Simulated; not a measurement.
# CH₅NOSi: a spread of methods and bases, part 2 of 2

Gaussian basis; the settings change from run to run.

## (9) B3LYP/pcseg-2

Options: charge +1, multiplicity 2, restricted open-shell orbitals, atoms shaken by 0.03 Å, D3(BJ) dispersion.

in.yaml

```yaml
crystal:
  periodic: [false, false, false]
  atoms:
    - {symbol: O, position_ang: [-1.028351, 0.576200, -1.186772]}
    - {symbol: C, position_ang: [-0.414970, 0.526377, 0.006253]}
    - {symbol: N, position_ang: [1.049792, 0.302094, 0.026657]}
    - {symbol: Si, position_ang: [0.178252, -1.000831, 0.774905]}
    - {symbol: H, position_ang: [-0.940563, 1.337963, -1.628523]}
    - {symbol: H, position_ang: [-0.654750, 1.446845, 0.614701]}
    - {symbol: H, position_ang: [1.597963, 0.320591, -0.773087]}
    - {symbol: H, position_ang: [-0.160340, -2.267722, -0.047212]}
    - {symbol: H, position_ang: [0.437010, -1.339424, 2.205040]}
basis:
  gaussian: {orbitals: pcseg-2}
total_charge: 1
magnetization: {spin_polarized: false, initial_magnetization: 1}
hamiltonian: {xc: {name: B3LYP}, dispersion: d3bj}
output: {forces: true}
```

Run with:

```console
> dft run in.yaml --threads 2 --pin off --events-out ev --progress --plain --max-ram 4352MiB
```

Standard output:

```text
Functional definition: B3LYP
  name "B3LYP"
  cite "Stephens, Devlin, Chabalowski & Frisch, J. Phys. Chem. 98, 11623 (1994) doi:10.1021/j100096a001"
  cite "Becke, Phys. Rev. A 38, 3098 (1988) doi:10.1103/PhysRevA.38.3098"
  cite "Lee, Yang & Parr, Phys. Rev. B 37, 785 (1988) doi:10.1103/PhysRevB.37.785"
  cite "Vosko, Wilk & Nusair, Can. J. Phys. 58, 1200 (1980) doi:10.1139/p80-159"
  parameter a0 = 0.2
  parameter ax = 0.72
  parameter ac = 0.81
  exchange = (1 - a0 - ax)*slater_x + ax*b88_x + a0*exact_x
  correlation = (1 - ac)*vwn_rpa_c + ac*lyp_c
1009 factors; their error is unknown
mean field evaluation 1: about -12497.1524 eV, gradient 1.1e2 eV
mean field evaluation 2: about -12236.3683 eV, gradient 2.8e2 eV
mean field evaluation 4: about -12510.9135 eV, gradient 7.5e1 eV
mean field evaluation 8: about -12525.4596 eV, gradient 1.2e0 eV
mean field evaluation 16: about -12525.4820 eV, gradient 7.0e-3 eV
mean field evaluation 32: about -12485.1443 eV, gradient 5.9e1 eV
mean field evaluation 64: about -12510.0285 eV, gradient 1.7e1 eV
mean field -12525.48198740 eV, -460.3029729603 hartree, gradient 2.0e-5 eV, S^2 0.750000; 3 other end points of the search recorded, 0 dependent functions left out
the calculation of the forces begins
reference -12525.48223929 eV, -460.3029822171 hartree; 20, 19 occupied and 174, 175 virtual orbitals, 1009 factors
Total energy: -12525.76996543 eV, -460.3135559579 hartree
Atom 0 at    -1.028351     0.576200    -1.186772 Å, force    -0.237339    -5.212740     2.278334 eV/Å
Atom 1 at    -0.414970     0.526377     0.006253 Å, force     0.294921     4.118043    -0.812128 eV/Å
Atom 2 at     1.049792     0.302094     0.026657 Å, force    -1.877246    -0.237752     1.705164 eV/Å
Atom 3 at     0.178252    -1.000831     0.774905 Å, force     0.193401    -4.160226     1.151505 eV/Å
Atom 4 at    -0.940563     1.337963    -1.628523 Å, force     0.190457     4.807686    -2.669083 eV/Å
Atom 5 at    -0.654750     1.446845     0.614701 Å, force     0.033587    -1.159098     0.367934 eV/Å
Atom 6 at     1.597963     0.320591    -0.773087 Å, force     1.165790     0.072010    -2.226049 eV/Å
Atom 7 at    -0.160340    -2.267722    -0.047212 Å, force     0.540124     1.121738     0.491652 eV/Å
Atom 8 at     0.437010    -1.339424     2.205040 Å, force    -0.303695     0.650338    -0.287329 eV/Å
Dipole moment:     0.266803     0.158198     0.090523 e Å
```

Run time: 16 s. Hardware: 2 threads of Arm Neoverse V1, shared host; peak memory 0.6 GiB.

Largest force 5.694 eV/Å.

## (10) BHLYP/cc-pVTZ

This run has multiplicity 3, D3(BJ) dispersion, relativity set to none.

in.yaml

```yaml
crystal:
  periodic: [false, false, false]
  atoms:
    - {symbol: O, position_ang: [-1.037053, 0.513070, -1.193253]}
    - {symbol: C, position_ang: [-0.377726, 0.584351, 0.036672]}
    - {symbol: N, position_ang: [1.058454, 0.271180, 0.059625]}
    - {symbol: Si, position_ang: [0.171338, -1.025156, 0.755542]}
    - {symbol: H, position_ang: [-0.941754, 1.360317, -1.639350]}
    - {symbol: H, position_ang: [-0.638305, 1.474848, 0.610098]}
    - {symbol: H, position_ang: [1.578532, 0.325025, -0.803558]}
    - {symbol: H, position_ang: [-0.150648, -2.238619, -0.028042]}
    - {symbol: H, position_ang: [0.425762, -1.311415, 2.185165]}
basis:
  gaussian: {orbitals: cc-pVTZ}
magnetization: {spin_polarized: true, initial_magnetization: 2}
hamiltonian: {xc: {name: BHLYP}, dispersion: d3bj, pseudopotentials: {relativity: none}}
output: {forces: true}
```

Launched as before.

Standard output:

```text
Functional definition: BHLYP
  name "BHLYP"
  cite "Becke, J. Chem. Phys. 98, 1372 (1993) doi:10.1063/1.464304"
  cite "Becke, Phys. Rev. A 38, 3098 (1988) doi:10.1103/PhysRevA.38.3098"
  cite "Lee, Yang & Parr, Phys. Rev. B 37, 785 (1988) doi:10.1103/PhysRevB.37.785"
  parameter a = 0.5
  exchange = (1 - a)*b88_x + a*exact_x
  correlation = lyp_c
1211 factors; their error is unknown
mean field evaluation 1: about -12522.1054 eV, gradient 3.3e1 eV
mean field evaluation 2: about -12521.7523 eV, gradient 3.5e1 eV
mean field evaluation 4: about -12526.2404 eV, gradient 2.8e0 eV
mean field evaluation 8: about -12526.2860 eV, gradient 2.1e-1 eV
mean field evaluation 16: about -12526.3778 eV, gradient 5.0e-3 eV
mean field evaluation 32: about -12526.1501 eV, gradient 1.8e0 eV
mean field -12526.37778430 eV, -460.3358928890 hartree, gradient 2.4e-5 eV, S^2 2.014991; 2 other end points of the search recorded, 0 dependent functions left out
the calculation of the forces begins
reference -12526.37795404 eV, -460.3358991271 hartree; 21, 19 occupied and 173, 175 virtual orbitals, 1211 factors
Total energy: -12526.60540942 eV, -460.3442579582 hartree
Atom 0 at    -1.037053     0.513070    -1.193253 Å, force     1.240594     0.753805     0.901422 eV/Å
Atom 1 at    -0.377726     0.584351     0.036672 Å, force     0.494927     3.740283    -3.376800 eV/Å
Atom 2 at     1.058454     0.271180     0.059625 Å, force    -0.919069     2.121311    -0.563792 eV/Å
Atom 3 at     0.171338    -1.025156     0.755542 Å, force    -0.325065    -6.153210     3.297064 eV/Å
Atom 4 at    -0.941754     1.360317    -1.639350 Å, force    -0.372276    -0.336688     0.033411 eV/Å
Atom 5 at    -0.638305     1.474848     0.610098 Å, force    -0.217975    -0.632917     0.487254 eV/Å
Atom 6 at     1.578532     0.325025    -0.803558 Å, force    -0.351923    -0.423866    -0.349084 eV/Å
Atom 7 at    -0.150648    -2.238619    -0.028042 Å, force     0.320420     0.461121    -0.070985 eV/Å
Atom 8 at     0.425762    -1.311415     2.185165 Å, force     0.130366     0.470160    -0.358491 eV/Å
Dipole moment:     0.125930     0.879806    -0.464304 e Å
```

It took 12 s on 2 threads of Arm Neoverse V1, shared host; peak memory 0.52 GiB.

Largest force 6.988 eV/Å, dipole 4.82 D, ⟨S²⟩ 2.015.

## (11) The runs in one table

```
             level  charge  multiplicity               geometry  functions  energy (eV)   time
   MP2/def2-mTZVPP       0             1                relaxed        119   -12508.353  1.4 s
   LC-wPBE/cc-pVTZ       0             1                relaxed        194   -12528.496   27 s
     HSE06/pcseg-2       0             1  relaxed, point charge        194   -12526.562  3.7 s
PBE-QIDH/def2-TZVP       1             2                relaxed        160   -12513.241   44 s
      RPBE/cc-pVDZ       0             1                relaxed         85   -12531.481    8 s
        MP2/STO-3G       0             3                 shaken         29   -12332.303  0.8 s
      B3LYP/STO-3G       0             1                relaxed         29   -12378.364  1.9 s
     B3LYP/pcseg-2       1             2                 shaken        194   -12525.770   16 s
     BHLYP/cc-pVTZ       0             3                relaxed        194   -12526.605   12 s
```

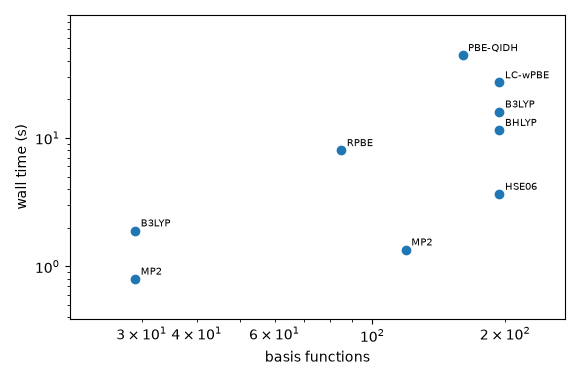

Wall time against the number of basis functions (shared host).

## (12) What came out

The summary covers parts 1 to 2.

| quantity | value |
| --- | --- |
| runs | 9 |
| quickest | MP2/STO-3G, 0.8 s |
| slowest | PBE-QIDH/def2-TZVP, 44 s |
| spread of total energies, same state and geometry | 153.1 eV |
| dipole, same state and geometry | 0.38 to 1.26 D |

In words: PBE-QIDH/def2-TZVP took 55 times as long as MP2/STO-3G. The jobs differ in tasks and options as well as level. The totals spread over 153 eV; they can't be compared across methods or bases. At the PBE0-D4/def2-TZVP geometry and in the same state, runs without warnings or point charges leave forces up to 4.39 eV/Å (B3LYP/STO-3G). At that geometry and state the dipole changes by 230 % between the lowest and highest value.
